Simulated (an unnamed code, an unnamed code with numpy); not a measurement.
# HfO2: band edges, effective masses and transport, part 2 of 2

Aim: where do the bands of HfO2 have their extrema, how heavy are electrons and holes, and what Seebeck coefficient follows?

unnamed code; DFT LDA, scalar-relativistic, plane waves, PAW; PAW set soft_1.

So far. Step 3 (Run at the given cell): At this level the gap is 3.51 eV on the k-mesh of the self-consistent run, which can miss the band edges. Step 4 (Bands over the whole zone): The path shows a direct gap of 3.51 eV (valence top at X, conduction bottom at X).

## 7. Effective masses

Central differences along 13 directions give the curvature at each extremum. Two step lengths are used, which the caption names.

input.yaml reads:

```yaml
crystal:
  lattice:
    - [0.0, 2.5575, 2.5575]
    - [2.5575, 0.0, 2.5575]
    - [2.5575, 2.5575, 0.0]
  atoms:
    - { symbol: Hf, position: [0.0, 0.0, 0.0] }
    - { symbol: O, position: [0.25, 0.25, 0.25] }
    - { symbol: O, position: [0.75, 0.75, 0.75] }
kpoints:
  mp_grid: { grid: [8, 8, 8] }
hamiltonian:
  xc: lda
  pseudopotentials: { kind: paw, paw: { folder: soft_1 }, xc_functional: pbe }
scf:
  occupations: { method: gaussian, width: 0.01 }
  n_extra_bands: 9
output:
  eigenvalues: true
  eigenstates:
    kpoints:
      - [0.0, -0.5, -0.5]
      - [0.0, -0.49674369, -0.49674369]
      - [0.00325631, -0.5, -0.49674369]
      - [0.00325631, -0.49674369, -0.5]
      - [0.002302559, -0.497697441, -0.495394882]
      - [-0.002302559, -0.497697441, -0.5]
      - [0.002302559, -0.495394882, -0.497697441]
      - [-0.002302559, -0.5, -0.497697441]
      [... 257 more points cut here ...]
checkpoint:
  read: start.run
  write: ck
  compress: false
  write_wavefunctions: false
  write_every: 100000
```

Command:

```sh
$ dft run input.yaml --threads 4 --pin off --max-ram 10240MiB --backend cpu --events-out ev --progress --plain --runs-dir out
```

Numbers of over 12 decimals in the logs are rounded to 6 here.

What it wrote:

```text
[...]
Crystal: 3 atoms, lattice volume = 33.456 Å³
Basis set: ecut = 420 eV, 645 PW (Γ)
Bands: 28, of which v1, the nominal top of the filled ones, is band 19 counted from 1 (18 counted from 0)
Symmetry: 48 space group operations
[...]
k-points: 29 of 512
[...]
SCF iter   2: F=-16593.501788 eV  HF=-16593.501788 eV  |F-HF|=3.70e-9  |Δ(HF+E_count)|=   5.06e-7  Δρ=2.50e-6  dr2=2.06e-9  ethr=2.05e-11  ⟨swp⟩=5.1  Hψ=2781  notcnv=0
SCF 1 converged in 2 iterations: F = -16593.501788 eV  dr2 = 2.06e-9
[...]
SCF converged after 2 iterations
Free energy (F): -16593.501788 eV
[...]
Internal energy: -16593.501788 eV  (E = F + TS)
E sigma→0 (E₀):  -16593.501788 eV
Fermi energy:    15.675061 eV
[...]
--- Band table (eV; the first three rows and the last of 29) ---
  k-point 0: bands = [... 15 lower, 8.6330, 13.3096, 13.3096, 13.3096, 17.5526, 17.5526, 19.3268, 23.9602, ... 5 higher]
  k-point 1: bands = [... 15 lower, 9.0521, 12.8435, 13.0234, 13.0234, 17.8356, 17.8356, 19.9388, 23.2811, ... 5 higher]
  k-point 2: bands = [... 15 lower, 10.0153, 11.9254, 12.5048, 12.5048, 18.2537, 18.2537, 20.6190, 22.7335, ... 5 higher]
  k-point 28: bands = [... 15 lower, 11.3620, 11.3620, 12.4986, 13.7199, 18.4664, 18.7715, 20.7086, 20.7086, ... 5 higher]
```

It took 2.2 s on 4 threads of Arm Neoverse V1, shared host; peak memory 0.36 GiB.

This step gave:

* gap: 3.506 eV
* least direct gap at the extrema: 3.506 eV

Principal masses from central differences at 0.008 and 0.03 1/Å; none where several bands meet, where no mass tensor could be fitted or where the gap at the point is too small for a parabola. Band extrema:

| band | point | k1 | k2 | k3 | valleys in the zone | degeneracy | E - E_VBM (eV) | direct gap there (eV) | m1 (m_e) | m2 (m_e) | m3 (m_e) | DOS mass of one valley (m_e) | conductivity mass (m_e) | non-parabolicity (1/eV) |
| --- | --- | --- | --- | --- | --- | --- | --- | --- | --- | --- | --- | --- | --- | --- |
| conduction | X | 0 | -0.5 | -0.5 | 3 | 1 | 3.506 | 3.506 | 0.71 | 0.71 | 1.18 | 0.841 | 0.819 | - |
| conduction | Γ | 0 | 0 | 0 | 1 | 2 | 3.63 | 4.243 | - | - | - | - | - | - |
| conduction | Γ-K 0.68 | 0 | 0.2553 | -0.2553 | 12 | 1 | 4.066 | 4.824 | 1.02 | 1.84 | 2.82 | 1.74 | 1.6 | - |
| valence | X | 0 | -0.5 | -0.5 | 3 | 1 | 0 | 3.506 | 0.284 | 3.16 | 3.16 | 1.42 | 0.723 | - |
| valence | Γ-K 0.33 | 0 | 0.1231 | -0.1231 | 12 | 1 | -0.5847 | 4.582 | 0.322 | 5.69 | 6.1 | 2.24 | 0.871 | - |

Cartesian directions of the cell. Directional masses, by row:

| band | point | branch from the edge | offset from the edge (eV) | m along 100 (m_e) | m along 010 (m_e) | m along 001 (m_e) | m along 110 (m_e) | m along 101 (m_e) | m along 011 (m_e) | m along 111 (m_e) |
| --- | --- | --- | --- | --- | --- | --- | --- | --- | --- | --- |
| conduction | X | 1 | 0 | 1.18 | 0.71 | 0.71 | 0.886 | 0.886 | 0.71 | 0.819 |
| conduction | Γ | 1 | 0 | 1.83 | 1.83 | 1.83 | 1.11 | 1.11 | 1.11 | 0.799 |
| conduction | Γ | 2 | 0 | 0.51 | 0.51 | 0.51 | 0.623 | 0.623 | 0.623 | 0.799 |
| conduction | Γ-K 0.68 | 1 | 0 | 1.85 | 1.49 | 1.49 | 1.65 | 1.65 | 1.02 | 1.2 |
| valence | X | 1 | 0 | 0.283 | 3.15 | 3.15 | 0.524 | 0.524 | 3.13 | 0.721 |
| valence | Γ-K 0.33 | 1 | 0 | 0.339 | 8.09 | 8.09 | 0.588 | 0.588 | 8.51 | 0.857 |

Band alignment, in eV, zero at the valence-band maximum:

|  | energy (eV) |
| --- | --- |
| conduction X | 3.51 |
| conduction Γ | 3.63 |
| conduction Γ | 3.63 |
| conduction Γ-K 0.68 | 4.07 |
| valence X | 0.00 |
| valence Γ-K 0.33 | -0.58 |

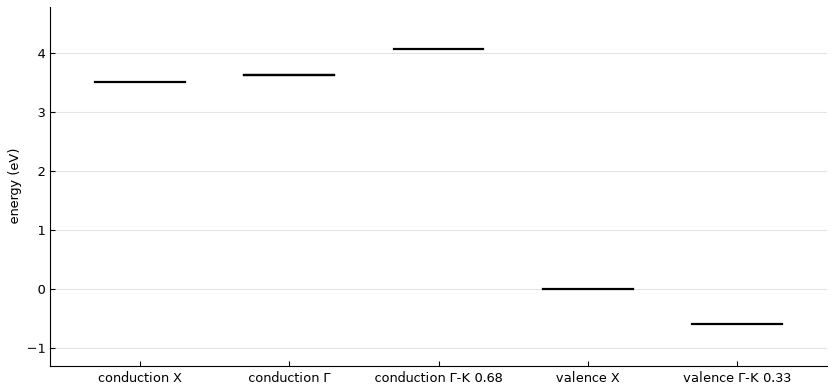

Band alignment.

The refined gap is 3.506 eV, within a few meV of the value on the ground-state mesh. Spin–orbit coupling is left out, and with these heavy atoms it can move the edges and change the masses.

## 8. Boltzmann transport at constant relaxation time

Boltzmann transport with one relaxation time: doping only moves the chemical potential, and τ drops out of the Seebeck and Hall coefficients.

This step: DFT LDA, scalar-relativistic, plane waves, PAW; PAW set soft_1 (unnamed code with numpy post-processing).

This step gave:

```yaml
hole_density_of_states_mass_at_300_k: 2.95 m_e, all valleys
electron_density_of_states_mass_at_300_k: 1.84 m_e, all valleys; rough where light
gap_used: 3.506 eV
```

Rigid bands, constant relaxation time; rows that the mesh does not resolve are left out; x, y and z agree. Transport, by row, the first 40 of 48 rows:

| T (K) | doping (cm^-3, + holes) | mu - E_VBM (eV) | S x (uV/K) | sigma/tau x (1/(Ω m s)) | kappa_e/tau x (W/(m K s)) | S² sigma/tau x (W/(m K² s)) | R_H, B along z (cm³/C) | Lorenz number (1e-8 V²/K²) | conductivity mass (m_e) | minority/majority carriers | mean S with tau ~ 1/DOS (uV/K) |
| --- | --- | --- | --- | --- | --- | --- | --- | --- | --- | --- | --- |
| 300 | -1.00e21 | 3.678 | -70 | 2.89e19 | 2.04e14 | 1.42e11 | -0.00611 | 2.36 | 0.976 | 2.00e-63 | -22.7 |
| 300 | -3.00e20 | 3.586 | -115.4 | 9.47e18 | 6.37e13 | 1.26e11 | -0.0204 | 2.24 | 0.893 | 2.40e-61 | -65.6 |
| 300 | -1.00e20 | 3.532 | -186.2 | 3.24e18 | 1.99e13 | 1.12e11 | -0.0613 | 2.05 | 0.869 | 5.90e-60 | -138.2 |
| 300 | -3.00e19 | 3.491 | -280.9 | 9.80e17 | 5.73e12 | 7.74e10 | -0.204 | 1.95 | 0.863 | 9.60e-59 | -232.2 |
| 300 | -1.00e19 | 3.46 | -373 | 3.27e17 | 1.88e12 | 4.56e10 | -0.612 | 1.92 | 0.861 | 9.60e-58 | -323.8 |
| 300 | -3.00e18 | 3.428 | -475.9 | 9.83e16 | 5.61e11 | 2.23e10 | -2.04 | 1.9 | 0.86 | 1.10e-56 | -426.4 |
| 300 | -1.00e18 | 3.399 | -570.3 | 3.28e16 | 1.87e11 | 1.07e10 | -6.11 | 1.9 | 0.86 | 1.00e-55 | -520.7 |
| 300 | -1.00e17 | 3.339 | -768.6 | 3.28e15 | 1.87e10 | 1.94e9 | -61.1 | 1.9 | 0.86 | 1.00e-53 | -719 |
| 300 | 1.00e17 | 0.1847 | 827.7 | 3.94e15 | 2.15e10 | 2.70e9 | 25.9 | 1.82 | 0.715 | 1.00e-53 | 781.8 |
| 300 | 1.00e18 | 0.1252 | 629.3 | 3.94e16 | 2.15e11 | 1.56e10 | 2.59 | 1.82 | 0.715 | 1.00e-55 | 583.5 |
| 300 | 3.00e18 | 0.0966 | 534.8 | 1.18e17 | 6.46e11 | 3.38e10 | 0.865 | 1.82 | 0.715 | 1.10e-56 | 489 |
| 300 | 1.00e19 | 0.065 | 431.5 | 3.94e17 | 2.16e12 | 7.33e10 | 0.26 | 1.83 | 0.716 | 9.90e-58 | 385.9 |
| 300 | 3.00e19 | 0.0351 | 338.1 | 1.18e18 | 6.51e12 | 1.35e11 | 0.0868 | 1.84 | 0.717 | 1.00e-58 | 293.2 |
| 300 | 1.00e20 | -9.00e-4 | 238.5 | 3.91e18 | 2.21e13 | 2.23e11 | 0.0263 | 1.88 | 0.72 | 7.70e-60 | 195.9 |
| 300 | 3.00e20 | -0.0431 | 154.7 | 1.16e19 | 6.91e13 | 2.78e11 | 0.009 | 1.98 | 0.728 | 5.00e-61 | 116.8 |
| 300 | 1.00e21 | -0.1176 | 82.8 | 3.70e19 | 2.49e14 | 2.53e11 | 0.00285 | 2.24 | 0.762 | 8.50e-63 | 46.4 |
| 600 | -1.00e21 | 3.656 | -129.2 | 2.74e19 | 3.58e14 | 4.58e11 | -0.00614 | 2.18 | 1.03 | 7.10e-32 | -60.2 |
| 600 | -3.00e20 | 3.552 | -202.6 | 8.84e18 | 1.13e14 | 3.63e11 | -0.0205 | 2.13 | 0.956 | 1.80e-30 | -129.4 |
| 600 | -1.00e20 | 3.48 | -285.6 | 3.02e18 | 3.78e13 | 2.46e11 | -0.0616 | 2.09 | 0.934 | 2.20e-29 | -213.4 |
| 600 | -3.00e19 | 3.412 | -385.1 | 9.13e17 | 1.13e13 | 1.35e11 | -0.205 | 2.06 | 0.926 | 2.70e-28 | -313.3 |
| 600 | -1.00e19 | 3.353 | -478.5 | 3.05e17 | 3.76e12 | 6.99e10 | -0.616 | 2.05 | 0.923 | 2.50e-27 | -406.9 |
| 600 | -3.00e18 | 3.291 | -581.8 | 9.16e16 | 1.13e12 | 3.10e10 | -2.05 | 2.05 | 0.923 | 2.80e-26 | -510.2 |
| 600 | -1.00e18 | 3.234 | -676.3 | 3.06e16 | 3.76e11 | 1.40e10 | -6.16 | 2.05 | 0.922 | 2.50e-25 | -604.8 |
| 600 | -1.00e17 | 3.114 | -874.7 | 3.06e15 | 3.76e10 | 2.34e9 | -61.6 | 2.05 | 0.922 | 2.50e-23 | -803.1 |
| 600 | 1.00e17 | 0.4245 | 919.7 | 3.74e15 | 4.11e10 | 3.16e9 | 27.5 | 1.83 | 0.753 | 2.50e-23 | 869 |
| 600 | 1.00e18 | 0.3054 | 721.3 | 3.74e16 | 4.11e11 | 1.95e10 | 2.75 | 1.83 | 0.753 | 2.50e-25 | 670.6 |
| 600 | 3.00e18 | 0.2485 | 626.7 | 1.12e17 | 1.23e12 | 4.41e10 | 0.917 | 1.83 | 0.754 | 2.80e-26 | 576 |
| 600 | 1.00e19 | 0.1859 | 523.1 | 3.74e17 | 4.12e12 | 1.02e11 | 0.275 | 1.84 | 0.754 | 2.50e-27 | 472.5 |
| 600 | 3.00e19 | 0.1281 | 428.9 | 1.12e18 | 1.24e13 | 2.06e11 | 0.0918 | 1.84 | 0.755 | 2.70e-28 | 378.5 |
| 600 | 1.00e20 | 0.0625 | 326.8 | 3.72e18 | 4.15e13 | 3.97e11 | 0.0276 | 1.86 | 0.757 | 2.30e-29 | 277 |
| 600 | 3.00e20 | -0.0037 | 236.8 | 1.10e19 | 1.26e14 | 6.20e11 | 0.0093 | 1.9 | 0.765 | 2.10e-30 | 188.6 |
| 600 | 1.00e21 | -0.0968 | 148.3 | 3.56e19 | 4.29e14 | 7.84e11 | 0.00284 | 2.01 | 0.791 | 1.10e-31 | 105.9 |
| 900 | -1.00e21 | 3.619 | -177.7 | 2.52e19 | 4.57e14 | 7.95e11 | -0.00626 | 2.02 | 1.12 | 3.80e-21 | -97.1 |
| 900 | -3.00e20 | 3.497 | -263.8 | 8.04e18 | 1.45e14 | 5.59e11 | -0.0209 | 2 | 1.05 | 6.10e-20 | -180.2 |
| 900 | -1.00e20 | 3.401 | -352.2 | 2.73e18 | 4.91e13 | 3.39e11 | -0.0626 | 2 | 1.03 | 6.30e-19 | -268.4 |
| 900 | -3.00e19 | 3.304 | -453.6 | 8.26e17 | 1.48e13 | 1.70e11 | -0.209 | 1.99 | 1.02 | 7.30e-18 | -369.8 |
| 900 | -1.00e19 | 3.218 | -547.6 | 2.76e17 | 4.94e12 | 8.27e10 | -0.626 | 1.99 | 1.02 | 6.70e-17 | -463.8 |
| 900 | -3.00e18 | 3.124 | -651.1 | 8.28e16 | 1.48e12 | 3.51e10 | -2.09 | 1.99 | 1.02 | 7.40e-16 | -567.3 |
| 900 | -1.00e18 | 3.039 | -745.7 | 2.76e16 | 4.94e11 | 1.54e10 | -6.26 | 1.99 | 1.02 | 6.70e-15 | -661.9 |
| 900 | -1.00e17 | 2.86 | -944.1 | 2.76e15 | 4.94e10 | 2.46e9 | -62.6 | 1.99 | 1.02 | 6.70e-13 | -860.3 |

Mean of the diagonal. Table of Seebeck coefficient by p-type doping:

| p-type doping (cm^-3) | 300 K (μV/K) | 600 K (μV/K) | 900 K (μV/K) |
| --- | --- | --- | --- |
| 1.0e17 | 828 | 920 | 974 |
| 1.0e18 | 629 | 721 | 776 |
| 3.0e18 | 535 | 627 | 681 |
| 1.0e19 | 432 | 523 | 578 |
| 3.0e19 | 338 | 429 | 483 |
| 1.0e20 | 238 | 327 | 380 |
| 3.0e20 | 155 | 237 | 288 |
| 1.0e21 | 82.8 | 148 | 193 |

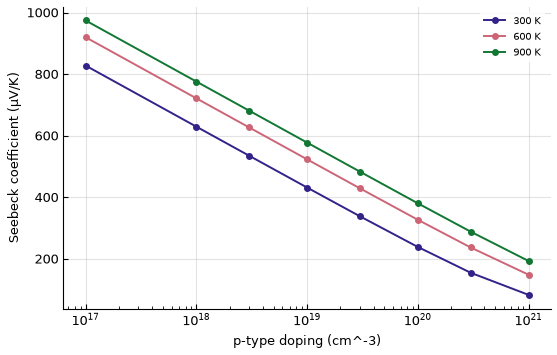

Seebeck coefficient against p-type doping.

The density of states has structure finer than the step of the table below, so its rows give means over 0.5 eV, whole bins alone (the curve runs from -1.5 to 4.98 eV). Peaks (eV: height): -1.30: 5.90, -0.82: 2.98, 4.30: 6.96, 4.86: 3.62.

The density of states by energy, zero at the valence-band maximum; means over each step:

| energy (eV) | density of states (states/eV/cell) |
| --- | --- |
| -1.0 | 2.68 |
| -0.5 | 1.25 |
| 0.0 | 0.220 |
| 0.5 | 0 |
| 1.0 | 0 |
| 1.5 | 0 |
| 2.0 | 0 |
| 2.5 | 0 |
| 3.0 | 0 |
| 3.5 | 0.128 |
| 4.0 | 2.44 |
| 4.5 | 3.47 |

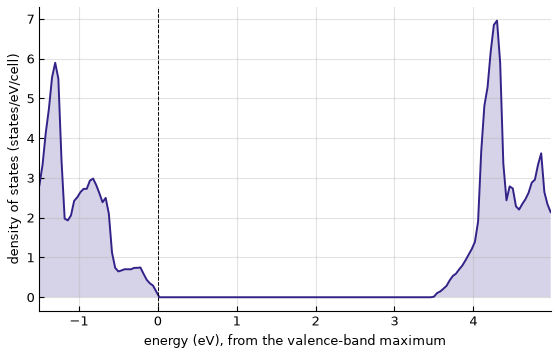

Density of states against energy.

Settings: bands on 14×14×14 points, 692 star functions (5 a point), sums on 90×90×90; no shift of the gap.

The thermal density-of-states mass of electrons, 1.8 mₑ, agrees with 1.7 mₑ from the curvature and the valley count.

## 9. Outcome

```yaml
gap: 3.506 eV, direct
valence_band_maximum: X
conduction_band_minimum: X
electron_masses_m: 0.71, 0.71, 1.18
electron_valleys: 3
hole_masses_m: 0.284, 3.16, 3.16
hole_valleys: 3
seebeck_coefficient_at_300_k_n_type_1e19_cm_minus3_x_y_z: -373, -373, -373 µV/K
seebeck_coefficient_at_300_k_p_type_1e19_cm_minus3_x_y_z: 432, 432, 432 µV/K
```

What this shows: HfO2 has a direct gap of 3.51 eV at this level, from X to X, with conductivity masses of 0.82 mₑ (from the curvature) for electrons and 0.72 mₑ for holes. The conduction valley is anisotropic: its heaviest mass is 1.7 times its lightest. A second conduction valley lies only 0.125 eV higher and fills at high doping or temperature. At 1e20 cm⁻³ and 300 K the power factor over τ is larger for holes, by a factor of 2.0; equal relaxation times are assumed, which favours heavy bands. Between 1e17 and 1e18 cm⁻³ the Seebeck coefficient of holes falls by 198 µV/K, the (k/e) ln 10 = 198 µV/K a decade of a non-degenerate gas. Semilocal functionals usually give gaps that are too small, and light masses that are too light along with them. Spin–orbit coupling is left out, which can shift and split bands of the heavier elements. The cell is held at the given size, where this functional leaves a pressure of -16.5 GPa; gaps, masses and elastic constants belong to that cell. The PAW files were made for PBE, whichever functional acts on the valence electrons. Heavy hole masses rest on level differences of a few meV, which the changing plane-wave count disturbs at this cutoff; they can be off by a quarter.

[Launcher and loader lines and one remark on files are left out of these logs.]

[Logs are printed without paths, hosts, clocks, repeated set-up lines and the standing remarks that a program may print on its own settings, such as how far it seeks lower states.]

[Hosts, paths, dates, database ids (printed as entryN), source tags and the programs' standing remarks are cut or masked in the printed files.]
